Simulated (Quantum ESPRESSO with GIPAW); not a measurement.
# Chemical-shift anisotropy of ²⁹Si in BaSiO₃

BaSiO₃, orthorhombic, space group P2₁2₁2₁ (No. 19). The magnetic shielding tensors come from a GIPAW calculation (PBEsol, Quantum ESPRESSO), after the atoms had been relaxed in the given cell. A straight line, fitted to 9 measured shifts of other solids with a scatter of 1.6 ppm, turns shielding into shift; the zero is tetramethylsilane. The plot shows what the Si site would give in a powder that doesn't spin, from the shielding tensor alone; couplings to other nuclei are left out, and 1.7 ppm of broadening is added.

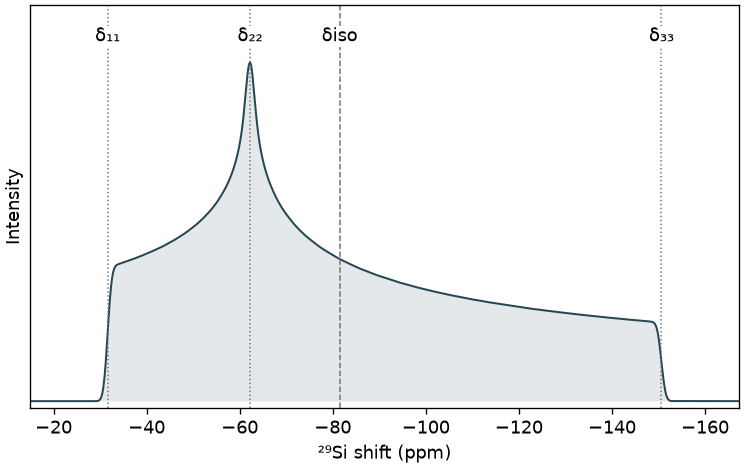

Each Si atom has four O at 1.61 to 1.68 Å, two of them bridging. The pattern begins at δ₁₁ = −31.6 ppm, peaks at δ₂₂ = −62.2 ppm and ends at δ₃₃ = −150.6 ppm: the shifts with the field along each of the tensor's own axes. The span is 119.0 ppm and the skew 0.49. Fast spinning at the magic angle would gather all this into one line at the mean, −81.5 ppm.

Wall times in the study that this comes from, which may hold more runs than are used here (PBEsol, BaSiO3, 20 atoms, k-mesh 3×3×1, cutoff 55 Ry), all on 8 MPI ranks of AMD EPYC 7R43 (Zen 3), shared host:

| program | run | wall time |
| --- | --- | --- |
| Quantum ESPRESSO's pw.x | SCF | 4.6 min |
| Quantum ESPRESSO's gipaw.x | NMR shieldings | 15 min |

Each time is that of one step. Some steps read the files of earlier runs, which need not all be listed here.

[This study's Quantum ESPRESSO runs used a patched development version (8.0dev).]
